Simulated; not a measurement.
# Co_B in BP (F-43m), charge 0

How does the lattice of BP (F-43m) respond to Co_B at charge 0, and which states lie at the filling edge? The model is a cell of 54 host atoms with 1 B taken out and 1 Co put in.

Method: plane-wave PAW DFT, r2SCAN; relaxation and single points of a defect supercell.

## Step 1: Set-up

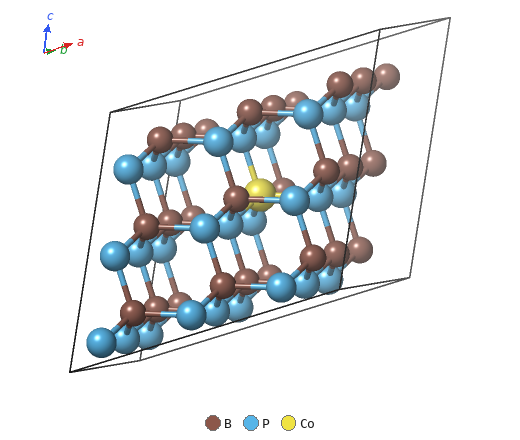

The starting structure, seen slightly off an axis (boron brown, phosphorus blue, cobalt yellow).

The cell holds 54 atoms: 26 B, 27 P and 1 Co. Its edges and angles: a = 9.623 Å, b = 9.623 Å, c = 9.623 Å, α = 60.0°, β = 60.0°, γ = 60.0°. It derives from BP (space group F-43m). Nearest the centre at fractional (0.667, 0.333, 0.667): Co47 at 0.00 Å, P22 at 1.96 Å, P40 at 1.96 Å, P24 at 1.96 Å, P28 at 1.96 Å, B41 at 3.21 Å, B35 at 3.21 Å, B29 at 3.21 Å.

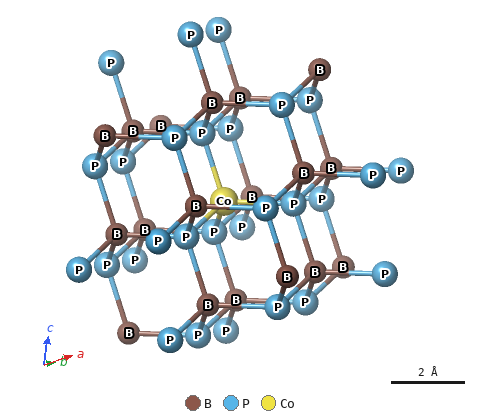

The atoms within 5 Å of the centre.

Known beforehand: the electronic dielectric constant, 9.31, and the static one, 9.42, computed on the host (DFPT, PBEsol, on the r2SCAN cell), and a cell off the functional's own equilibrium shifts the ionic part.

The cell's shortest repeat is 9.6 Å.

Spin is on, and the cell's moment is fixed at 2 μB.

## Step 2: Relaxing the atoms, r2SCAN

Random displacements of about 0.05 Å break the site symmetry at the start, so that the relaxation can reach a distorted minimum if there is one. Forces are taken on a 2×2×2 shifted mesh. The moment is locked at 2 μB to get this spin state; other moments, where tried, are runs of their own.

Input file q0_M2.relax/input.yaml:

```yaml
crystal:
  lattice:
    - [0.0, 6.80455623, 6.80455623]
    - [6.80455623, 0.0, 6.80455623]
    - [6.80455623, 6.80455623, 0.0]
  atoms:
    - { symbol: B, position: [0.0, 0.0, 0.0] }
    - { symbol: P, position: [0.25, 0.25, 0.25] }
    - { symbol: B, position: [0.0, 0.0, 0.33333333] }
    - { symbol: P, position: [0.25, 0.25, 0.58333333] }
    - { symbol: B, position: [0.0, 0.0, 0.66666667] }
    - { symbol: P, position: [0.25, 0.25, 0.91666667] }
    - { symbol: B, position: [0.0, 0.33333333, 0.0] }
    - { symbol: P, position: [0.25, 0.58333333, 0.25] }
    - { symbol: B, position: [0.0, 0.33333333, 0.33333333] }
    - { symbol: P, position: [0.25, 0.58333333, 0.58333333] }
    - { symbol: B, position: [0.0, 0.33333333, 0.66666667] }
    - { symbol: P, position: [0.25, 0.58333333, 0.91666667] }
    - { symbol: B, position: [0.0, 0.66666667, 0.0] }
    - { symbol: P, position: [0.25, 0.91666667, 0.25] }
    - { symbol: B, position: [0.0, 0.66666667, 0.33333333] }
    - { symbol: P, position: [0.25, 0.91666667, 0.58333333] }
    - { symbol: B, position: [0.0, 0.66666667, 0.66666667] }
    - { symbol: P, position: [0.25, 0.91666667, 0.91666667] }
    - { symbol: B, position: [0.33333333, 0.0, 0.0] }
    - { symbol: P, position: [0.58333333, 0.25, 0.25] }
    - { symbol: B, position: [0.33333333, 0.0, 0.33333333] }
    - { symbol: P, position: [0.58333333, 0.25, 0.58333333] }
    - { symbol: B, position: [0.33333333, 0.0, 0.66666667] }
    - { symbol: P, position: [0.58333333, 0.25, 0.91666667] }
    - { symbol: B, position: [0.33333333, 0.33333333, 0.0] }
    - { symbol: P, position: [0.58333333, 0.58333333, 0.25] }
    - { symbol: B, position: [0.33333333, 0.33333333, 0.33333333] }
    - { symbol: P, position: [0.58333333, 0.58333333, 0.58333333] }
    - { symbol: B, position: [0.33333333, 0.33333333, 0.66666667] }
    - { symbol: P, position: [0.58333333, 0.58333333, 0.91666667] }
    - { symbol: B, position: [0.33333333, 0.66666667, 0.0] }
    - { symbol: P, position: [0.58333333, 0.91666667, 0.25] }
    - { symbol: B, position: [0.33333333, 0.66666667, 0.33333333] }
    - { symbol: P, position: [0.58333333, 0.91666667, 0.58333333] }
    - { symbol: B, position: [0.33333333, 0.66666667, 0.66666667] }
    - { symbol: P, position: [0.58333333, 0.91666667, 0.91666667] }
    - { symbol: B, position: [0.66666667, 0.0, 0.0] }
    - { symbol: P, position: [0.91666667, 0.25, 0.25] }
    - { symbol: B, position: [0.66666667, 0.0, 0.33333333] }
    - { symbol: P, position: [0.91666667, 0.25, 0.58333333] }
    - { symbol: B, position: [0.66666667, 0.0, 0.66666667] }
    - { symbol: P, position: [0.91666667, 0.25, 0.91666667] }
    - { symbol: B, position: [0.66666667, 0.33333333, 0.0] }
    - { symbol: P, position: [0.91666667, 0.58333333, 0.25] }
    - { symbol: B, position: [0.66666667, 0.33333333, 0.33333333] }
    - { symbol: P, position: [0.91666667, 0.58333333, 0.58333333] }
    - { symbol: Co, position: [0.66666667, 0.33333333, 0.66666667], spin: 2.0 }
    - { symbol: P, position: [0.91666667, 0.58333333, 0.91666667] }
    - { symbol: B, position: [0.66666667, 0.66666667, 0.0] }
    - { symbol: P, position: [0.91666667, 0.91666667, 0.25] }
    - { symbol: B, position: [0.66666667, 0.66666667, 0.33333333] }
    - { symbol: P, position: [0.91666667, 0.91666667, 0.58333333] }
    - { symbol: B, position: [0.66666667, 0.66666667, 0.66666667] }
    - { symbol: P, position: [0.91666667, 0.91666667, 0.91666667] }
  host:
    repeats: [3, 3, 3]
    atoms:
      - { symbol: B, position: [0.0, 0.0, 0.0] }
      - { symbol: P, position: [0.75, 0.75, 0.75] }
basis:
  ecutwfc: 500
  xc_grid: 2
hamiltonian:
  xc: r2scan
  pseudopotentials: { kind: paw, paw: { folder: soft_1 } }
kpoints:
  mp_grid: { grid: [2, 2, 2], shift: [0.5, 0.5, 0.5] }
magnetization:
  spin_polarized: true
  initial_magnetization: 2
  spin_locking: { lock_magnetization: hard }
scf:
  occupations: { method: fixed }
  max_iter: 80
output:
  forces: true
  charged_corrections:
    epsilon: 9.31
    static_epsilon: 9.42
    defect_position: [0.666667, 0.333333, 0.666667]
relax:
  f_tol: 0.02
  max_steps: 80
  random_displacement: { amplitude: 0.05, seed: 3928 }
checkpoint:
  write: "../q0_M2.relax.run"
  compress: false
  write_wavefunctions: true
  write_every: 100000
```

On the command line:

```
$ dft run input.yaml --threads 4 --pin off --max-ram 7536MiB --backend cpu --events-out ev --progress --plain --runs-dir out
```

Numbers of over 12 decimals in the logs are rounded to 6 here.

What it wrote:

```text
[... repeated set-up lines and file paths are left out, and long positions are rounded to six places ...]
Warning: This run holds its total moment fixed (magnetization.spin_locking.lock_magnetization: hard) and mixes its density by anderson or broyden (scf.mixing.algorithm, typed or taken by auto). [...]
Engine: dft, aarch64-unknown-linux-gnu
Pseudopotentials: kind: paw
Pseudopotential: B, paw, valence charge 3, recommended cutoff 500 eV (meta_gga), soft_1/B.paw
Pseudopotential: P, paw, valence charge 5, recommended cutoff 500 eV (meta_gga), soft_1/P.paw
Pseudopotential: Co, paw, valence charge 17, recommended cutoff 500 eV (meta_gga), soft_1/Co.paw
Functional definition: r2SCAN
  parameter k0 = 0.174
  parameter k1 = 0.065
  parameter a1 = 4.9479
  exchange = r2scan_x(k0 = k0, k1 = k1, a1 = a1)
  correlation = r2scan_c
Crystal: 54 atoms, lattice volume = 630.129 Å³
Basis set: ecut = 500 eV, 16049 PW (Γ), exchange–correlation on 144×144×144 points (8 copies of the dense FFT grid, shifted against one another)
Bands: 170, of which v1, the nominal top of the filled ones, is band 115 counted from 1 (114 counted from 0)
Symmetry: 1 space group operations
k-points: 4 of 8 (time reversal used)
Non-local potential: B, projectors of the file, l = 0: 2, l = 1: 2, l = 2: 1
Non-local potential: P, projectors of the file, l = 0: 2, l = 1: 2, l = 2: 1
Non-local potential: Co, projectors of the file, l = 0: 3, l = 1: 2, l = 2: 3, l = 3: 1
PAW form: soft (Blöchl's): semilocal exchange-correlation on the pseudo side does not see the compensation charge
PAW frozen core: B, regenerated for the run's functional (the file was generated under x = pbe(κ = 0.804, μ = 0.219515), c = pbe(β = 0.066725))
PAW frozen core: P, regenerated for the run's functional (the file was generated under x = pbe(κ = 0.804, μ = 0.219515), c = pbe(β = 0.066725))
PAW frozen core: Co, regenerated for the run's functional (the file was generated under x = pbe(κ = 0.804, μ = 0.219515), c = pbe(β = 0.066725))
PAW one-centre angular grid: B, 302 points (default); XC on 223 of its mesh's 2233 points in the sphere
PAW one-centre angular grid: P, 302 points (default); XC on 160 Gauss nodes
PAW one-centre angular grid: Co, 590 points (default); XC on 160 Gauss nodes
Initial density: superposition of atomic densities (chi_scale 0.1, normalization cell)
Starting moments: Σ|m| = 2 μB on 1 of 54 sites
Initial wavefunctions: pseudopotential atomic-orbital guess
Functional: x = r2scan, c = r2scan; τ floored in thin density (d = 2e-4 eV/Å³)
SCF iter   1: F=—  HF=-29730.723724 eV  |F-HF|=—  |Δ(HF+E_count)|=         —  Δρ=5.54e-2 (↑4.19e-2 ↓5.54e-2)  dr2=5.70e1  dr2_τ=1.41e0  dr2_m=1.83e0  M=2.000 μB ∫|m|=2.025 μB  β_m=1.20  ethr=3.10e-3  ⟨swp⟩=5.5  Hψ=5040  notcnv=0  defer=410
preconditioner: auto → Resta (q_TF=auto, 2.306 Å⁻¹)  ε∞=4.6  [insulator: Δε(μ)=0.134 eV  Ē_g=11.622 eV  n_scr=136 (ndim 8)  ℏωp=22.0 eV  f_vac=0.000  ε∞_Penn≈4.6]
spin=Collinear: Resta preconditioning applied to the charge; magnetization (m = ρ↑ − ρ↓) channel mixes plain (no charge-response kernel on spin).
SCF iter   2: F=—  HF=-29723.929166 eV  |F-HF|=—  |Δ(HF+E_count)|=    6.79e0  Δρ=3.95e-2 (↑3.08e-2 ↓3.95e-2)  dr2=2.70e1  dr2_τ=7.28e-2  dr2_m=4.48e-1  M=2.000 μB ∫|m|=2.176 μB  β_m=1.20  ethr=3.10e-3  ⟨swp⟩=4.6  Hψ=2476  notcnv=0  defer=418  κ⁻¹=1.0e0(r=1)
SCF iter   3: F=—  HF=-29722.976018 eV  |F-HF|=—  |Δ(HF+E_count)|=   9.53e-1  Δρ=2.93e-2 (↑2.34e-2 ↓2.93e-2)  dr2=1.71e1  dr2_τ=3.35e-2  dr2_m=1.94e-1  M=2.000 μB ∫|m|=2.127 μB  β_m=1.20  ethr=3.10e-3  ⟨swp⟩=4.1  Hψ=2376  notcnv=0  defer=390  κ⁻¹=1.2e-1(r=2)
SCF iter   4: F=—  HF=-29721.067081 eV  |F-HF|=—  |Δ(HF+E_count)|=    1.91e0  Δρ=8.45e-3 (↑8.45e-3 ↓7.64e-3)  dr2=1.41e0  dr2_τ=5.85e-3  dr2_m=2.24e-2  M=2.000 μB ∫|m|=2.172 μB  β_m=1.20  ethr=3.10e-3  ⟨swp⟩=3.0  Hψ=1871  notcnv=0  defer=397  κ⁻¹=1.6e-2(r=3)
SCF iter   5: F=—  HF=-29721.048729 eV  |F-HF|=—  |Δ(HF+E_count)|=   1.84e-2  Δρ=4.37e-3 (↑4.37e-3 ↓4.34e-3)  dr2=5.16e-1  dr2_τ=1.36e-3  dr2_m=4.83e-4  M=2.000 μB ∫|m|=2.143 μB  β_m=1.20  ethr=6.14e-4  ⟨swp⟩=2.0  Hψ=1283  notcnv=0  defer=419  κ⁻¹=2.4e-3(r=4)
SCF iter   6: F=—  HF=-29721.052812 eV  |F-HF|=—  |Δ(HF+E_count)|=   4.08e-3  Δρ=1.25e-3 (↑1.25e-3 ↓1.13e-3)  dr2=2.87e-2  dr2_τ=3.32e-4  dr2_m=3.71e-4  M=2.000 μB ∫|m|=2.123 μB  β_m=1.20  ethr=2.24e-4  ⟨swp⟩=3.0  Hψ=1944  notcnv=0  defer=422  κ⁻¹=5.3e-4(r=5)
SCF iter   7: F=—  HF=-29721.060253 eV  |F-HF|=—  |Δ(HF+E_count)|=   7.44e-3  Δρ=8.02e-4 (↑7.51e-4 ↓8.02e-4)  dr2=9.04e-3  dr2_τ=1.95e-4  dr2_m=3.10e-5  M=2.000 μB ∫|m|=2.126 μB  β_m=1.20  ethr=1.25e-5  ⟨swp⟩=3.5  Hψ=1918  notcnv=0  defer=424  κ⁻¹=1.7e-5(r=6)
SCF iter   8: F=—  HF=-29721.064800 eV  |F-HF|=—  |Δ(HF+E_count)|=   4.55e-3  Δρ=2.80e-4 (↑2.35e-4 ↓2.80e-4)  dr2=6.35e-4  dr2_τ=1.58e-5  dr2_m=1.13e-4  M=2.000 μB ∫|m|=2.131 μB  β_m=1.20  ethr=3.93e-6  ⟨swp⟩=2.2  Hψ=2104  notcnv=0  defer=424  κ⁻¹=2.9e-6(r=7)
SCF iter   9: F=—  HF=-29721.065250 eV  |F-HF|=—  |Δ(HF+E_count)|=   4.50e-4  Δρ=1.29e-4 (↑9.20e-5 ↓1.29e-4)  dr2=3.32e-4  dr2_τ=8.89e-7  dr2_m=4.39e-6  M=2.000 μB ∫|m|=2.127 μB  β_m=1.20  ethr=2.76e-7  ⟨swp⟩=2.5  Hψ=1743  notcnv=0  defer=424  κ⁻¹=1.0e-6(r=8)
SCF iter  10: F=—  HF=-29721.065329 eV  |F-HF|=—  |Δ(HF+E_count)|=   7.91e-5  Δρ=4.29e-5 (↑2.53e-5 ↓4.29e-5)  dr2=3.10e-5  dr2_τ=2.20e-7  dr2_m=1.25e-6  M=2.000 μB ∫|m|=2.124 μB  β_m=1.20  ethr=1.44e-7  ⟨swp⟩=2.2  Hψ=1672  notcnv=0  defer=424  κ⁻¹=4.6e-7(r=8)
SCF iter  11: F=—  HF=-29721.065341 eV  |F-HF|=—  |Δ(HF+E_count)|=   1.19e-5  Δρ=3.23e-5 (↑1.45e-5 ↓3.23e-5)  dr2=1.28e-5  dr2_τ=9.89e-8  dr2_m=6.34e-7  M=2.000 μB ∫|m|=2.125 μB  β_m=1.20  ethr=4.35e-9  ⟨swp⟩=4.6  Hψ=4162  notcnv=0  κ⁻¹=8.2e-8(r=8)
SCF iter  12: F=-29721.065346 eV  HF=-29721.065344 eV  |F-HF|=1.83e-6  |Δ(HF+E_count)|=   2.92e-6  Δρ=1.66e-5 (↑5.18e-6 ↓1.66e-5)  dr2=2.46e-6  dr2_τ=4.20e-8  dr2_m=3.16e-7  M=2.000 μB ∫|m|=2.125 μB  ethr=4.35e-9  ⟨swp⟩=3.8  Hψ=3409  notcnv=0
SCF 1 converged in 12 iterations: F = -29721.065346 eV  dr2 = 2.46e-6
  greatest PAW one-centre occupation: 1.002 electrons in one spin orbital (limit 2), on the Co atom at site 46 (counted from 0), in its partial waves of l = 1
relax step   1: F+E_penalty+E_count = -29721.06534596 eV  Δ(F+E_penalty+E_count) = +0.000e0 eV  max|allowed force component| = 2.404e0 eV/Å  Δτ_max = 0.0000 Å  (12 SCF iters, dr2 threshold 1.00e-5 eV, accepted)
[... the SCF cycles and remarks between the steps are left out from here to the last step ...]
[...]
SCF iter   2: F=—  HF=-29722.873578 eV  |F-HF|=—  |Δ(HF+E_count)|=   4.70e-2  Δρ=7.97e-4 (↑7.97e-4 ↓6.17e-4)  dr2=5.72e-3  dr2_τ=2.63e-5  dr2_m=3.43e-4  M=2.000 μB ∫|m|=2.207 μB  β_m=1.20  ethr=4.38e-6  ⟨swp⟩=3.0  Hψ=2386  notcnv=0  defer=424  κ⁻¹=1.0e0(r=1)
SCF iter   3: F=—  HF=-29722.874135 eV  |F-HF|=—  |Δ(HF+E_count)|=   5.58e-4  Δρ=5.03e-4 (↑4.86e-4 ↓5.03e-4)  dr2=3.03e-3  dr2_τ=2.06e-5  dr2_m=1.41e-5  M=2.000 μB ∫|m|=2.206 μB  β_m=1.20  ethr=2.49e-6  ⟨swp⟩=2.0  Hψ=1475  notcnv=0  defer=423  κ⁻¹=5.2e-2(r=2)
SCF iter   4: F=—  HF=-29722.874681 eV  |F-HF|=—  |Δ(HF+E_count)|=   5.45e-4  Δρ=3.56e-4 (↑2.69e-4 ↓3.56e-4)  dr2=1.51e-3  dr2_τ=7.68e-6  dr2_m=2.94e-5  M=2.000 μB ∫|m|=2.207 μB  β_m=1.20  ethr=1.32e-6  ⟨swp⟩=2.0  Hψ=1907  notcnv=0  defer=423  κ⁻¹=5.1e-2(r=3)
SCF iter   5: F=—  HF=-29722.874831 eV  |F-HF|=—  |Δ(HF+E_count)|=   1.50e-4  Δρ=1.17e-4 (↑9.64e-5 ↓1.17e-4)  dr2=1.80e-4  dr2_τ=1.37e-6  dr2_m=6.00e-6  M=2.000 μB ∫|m|=2.207 μB  β_m=1.20  ethr=6.57e-7  ⟨swp⟩=2.0  Hψ=1907  notcnv=0  defer=423  κ⁻¹=6.6e-3(r=4)
SCF iter   6: F=—  HF=-29722.874888 eV  |F-HF|=—  |Δ(HF+E_count)|=   5.74e-5  Δρ=5.48e-5 (↑5.42e-5 ↓5.48e-5)  dr2=6.04e-5  dr2_τ=2.31e-7  dr2_m=4.73e-7  M=2.000 μB ∫|m|=2.207 μB  β_m=1.20  ethr=7.85e-8  ⟨swp⟩=2.0  Hψ=1539  notcnv=0  defer=422  κ⁻¹=8.7e-4(r=5)
SCF iter   7: F=—  HF=-29722.874684 eV  |F-HF|=—  |Δ(HF+E_count)|=   2.04e-4  Δρ=1.84e-5 (↑1.84e-5 ↓1.74e-5)  dr2=4.94e-6  dr2_τ=4.33e-8  dr2_m=3.26e-7  M=2.000 μB ∫|m|=2.207 μB  β_m=1.20  ethr=2.63e-8  ⟨swp⟩=2.2  Hψ=1986  notcnv=0  defer=422  κ⁻¹=1.3e-4(r=6)
SCF iter   8: F=—  HF=-29722.874687 eV  |F-HF|=—  |Δ(HF+E_count)|=   3.78e-6  Δρ=9.17e-6 (↑8.74e-6 ↓9.17e-6)  dr2=1.43e-6  dr2_τ=9.74e-9  dr2_m=2.11e-8  M=2.000 μB ∫|m|=2.207 μB  β_m=1.20  ethr=2.15e-9  ⟨swp⟩=2.8  Hψ=1905  notcnv=0  defer=422  κ⁻¹=1.8e-5(r=7)
SCF iter   9: F=—  HF=-29722.874688 eV  |F-HF|=—  |Δ(HF+E_count)|=   9.58e-7  Δρ=4.60e-6 (↑4.60e-6 ↓4.38e-6)  dr2=3.49e-7  dr2_τ=2.25e-9  dr2_m=5.00e-9  M=2.000 μB ∫|m|=2.207 μB  β_m=1.20  ethr=6.20e-10  ⟨swp⟩=2.2  Hψ=1897  notcnv=0  defer=422  κ⁻¹=4.8e-6(r=8)
SCF iter  10: F=-29722.874689 eV  HF=-29722.874689 eV  |F-HF|=6.21e-8  |Δ(HF+E_count)|=   2.66e-7  Δρ=1.99e-6 (↑1.63e-6 ↓1.99e-6)  dr2=4.85e-8  dr2_τ=4.36e-10  dr2_m=2.08e-9  M=2.000 μB ∫|m|=2.208 μB  ethr=4.35e-11  ⟨swp⟩=5.0  Hψ=4304  notcnv=0
SCF 5 converged in 10 iterations: F = -29722.874689 eV  dr2 = 4.85e-8
relax step   5: F+E_penalty+E_count = -29722.87468865 eV  Δ(F+E_penalty+E_count) = -9.649e-3 eV  max|allowed force component| = 1.085e-2 eV/Å  Δτ_max = 0.0269 Å  (10 SCF iters, accepted)
NSCF: frozen V_eff on 4 k-points
the band table was solved once a step of the walk had ended and its energy, with any forces and stress, was formed, with the checks that follow a solve (8028 applications of the Hamiltonian). They found nothing against the state; [...]
iter 1 solved again at ethr=2.12e-11 eV; its pass at ethr=3.10e-3 eV (dr2=4.88e-8 eV) is discarded
SCF iter   1: F=—  HF=-29722.874689 eV  |F-HF|=—  |Δ(HF+E_count)|=         —  Δρ=1.99e-6 (↑1.63e-6 ↓1.99e-6)  dr2=4.85e-8  dr2_τ=4.36e-10  dr2_m=2.07e-9  M=2.000 μB ∫|m|=2.208 μB  β_m=1.20  ethr=2.12e-11  ⟨swp⟩=1.0  Hψ=3792  notcnv=0
SCF iter   2: F=-29722.874689 eV  HF=-29722.874689 eV  |F-HF|=3.76e-8  |Δ(HF+E_count)|=   3.83e-8  Δρ=1.41e-6 (↑1.33e-6 ↓1.41e-6)  dr2=2.91e-8  dr2_τ=2.06e-10  dr2_m=4.35e-10  M=2.000 μB ∫|m|=2.208 μB  ethr=2.11e-11  ⟨swp⟩=3.9  Hψ=3267  notcnv=0
SCF 6 converged in 2 iterations: F = -29722.874689 eV  dr2 = 2.91e-8
NSCF: frozen V_eff on 4 k-points
the band table was solved once a step of the walk had ended and its energy, with any forces and stress, was formed, with the checks that follow a solve (5047 applications of the Hamiltonian). They found nothing against the state; [...]
SCF converged after 2 iterations
Stability not checked: this state was not tested for a lower state beside it, because the mixer in use, unlike msr1, does not test its closes by its own steps (another_mixer; see scf.mixing.algorithm and scf.lower_state_search)
Magnetization: 2.0000 μB (116.0000 up, 114.0000 down)
Absolute magnetization: 2.2111 μB (∫|ρ↑−ρ↓|, with the PAW one-centre terms)
Spin contamination: 0.0914 ħ² per cell (⟨S²⟩ above its minimum at these occupations)
Per-site moments (μB) at R_I (Å): [(0.000321725, 0.809218), (0.00541286, 0.803447), (-0.00033966, 0.809427), [... 51 left out ...]
Free energy (F): -29722.874689 eV
Harris-Foulkes:  -29722.874689 eV  (|F-HF|=3.76e-8)
Internal energy: -29722.874689 eV  (E = F + TS)
E sigma→0 (E₀):  -29722.874689 eV
Fermi energy:    10.301072 (↑ 10.335211, ↓ 8.976131) eV
--- Per-component energies (eV) ---
  E_band       = 127.528568
  E_kinetic    = 3516.282910
  E_local      = -6641.746219  (includes V_loc(G=0)·N_el)
  E_nonlocal   = 1484.823027
  E_hartree    = 2763.080349
  E_xc         = -2799.756354
  E_vxc        = -3036.760782  (∫ρ·V_xc dr)
  E_paw        = -18940.748527  (= ΣΔE_a)
  E_vpaw       = -862.861407  (= ΣTr[D̂ρ^β])
  E_aug_tail   = -0.000069  (compensation charges beyond the density's cutoff)
  E_vtau       = 141.635924  (kinetic-family band-sum trace: ∫τ·v_τ [+ j·A + Jᵃ·Aᵃ] dr)
  E_ewald      = -9101.582363
  E_core_change = -3.227444  (= ΣΔE_core)
  E_smearing   = -0.000000  (= −TS)
  E_closure    = -0.000000  (closes the sum)
  Σ components = -29722.874689   (vs F -29722.874689, Δ=0.00e0)
--- Forces (eV/Å), atoms counted from 1 ---
  atom   1  B     -0.00138760    -0.00044012     0.00121407
  atom   2  P     -0.00064658     0.00841778    -0.00379610
  [... 19 atoms left out ...]
  atom  22  P     -0.00201990     0.00546510     0.00812790
  [... 1 atom left out ...]
  atom  24  P     -0.00510552     0.00745929     0.00978752
  atom  25  B      0.00356824    -0.01073553     0.00144376
  [... 2 atoms left out ...]
  atom  28  P      0.00363128     0.00071744    -0.00156196
  atom  29  B      0.00469598    -0.00519267    -0.00333000
  [... 5 atoms left out ...]
  atom  35  B      0.00094511     0.00087589    -0.00203143
  [... 4 atoms left out ...]
  atom  40  P      0.00129633    -0.00111272    -0.00779734
  atom  41  B     -0.00237933     0.00038463    -0.00076798
  [... 3 atoms left out ...]
  atom  45  B     -0.00249036    -0.00273426    -0.00301390
  [... 1 atom left out ...]
  atom  47  Co    -0.00374915    -0.00602752    -0.00488213
  [... 7 atoms left out ...]
  max |Σ_I F_I| component: 7.61e-3 eV/Å
--- Band table (eV; the first three rows and the last of 8) ---
  k-point 0 ↑: bands = ["-89.6433", "-51.5761", "-51.5398", "-51.5197", [... 162 left out ...] "15.7633", "15.8303", "16.0271", "16.0320"]
  k-point 1 ↑: bands = ["-89.6433", "-51.5761", "-51.5398", "-51.5197", [... 162 left out ...] "15.8210", "15.8296", "16.0290", "16.0450"]
  [... further k-points left out ...]
--- Relaxed structure (5 steps of the walk, 4 accepted, 0 SCFs on fresh bases) ---
  F+E_penalty+E_count = -29722.87468865 eV   max|allowed force component| = 1.085e-2 eV/Å
  atoms:
    - { symbol: B, position: [-0.001822, 0.000975, 5.206276040986698e-5] }
    - { symbol: P, position: [0.248412, 0.250617, 0.249843] }
    [... 19 atoms left out ...]
    - { symbol: P, position: [0.574327, 0.243804, 0.576493] }
    [... 1 atom left out ...]
    - { symbol: P, position: [0.576045, 0.248695, 0.931279] }
    - { symbol: B, position: [0.329539, 0.334575, 0.001500] }
    [... 2 atoms left out ...]
    - { symbol: P, position: [0.576974, 0.597681, 0.581267] }
    - { symbol: B, position: [0.328496, 0.333622, 0.666442] }
    [... 5 atoms left out ...]
    - { symbol: B, position: [0.330059, 0.668157, 0.667404] }
    [... 4 atoms left out ...]
    - { symbol: P, position: [0.932057, 0.246363, 0.578111] }
    - { symbol: B, position: [0.664793, -0.002722, 0.666429] }
    [... 3 atoms left out ...]
    - { symbol: B, position: [0.664808, 0.333623, 0.330118] }
    [... 1 atom left out ...]
    - { symbol: Co, position: [0.665556, 0.330646, 0.664444] }
    [... 7 atoms left out ...]
```

It took 6.5 min on 4 threads of Arm Neoverse V1, shared host; peak memory 3.7 GiB.

(Part 1 of 2 ends here.)

[Logs are printed without paths, hosts, clocks, repeated set-up lines and the standing remarks that a program may print on its own settings, such as how far it seeks lower states.]

[Hosts, paths, dates, database ids (printed as entryN), source tags and the programs' standing remarks are cut or masked in the printed files.]

[A defect's name tells the site on which it was built; relaxed atoms can leave that site.]

[For some hosts the program warned that the k-mesh of the response run may be too coarse for force constants and the static dielectric constant; such warnings are not shown here.]
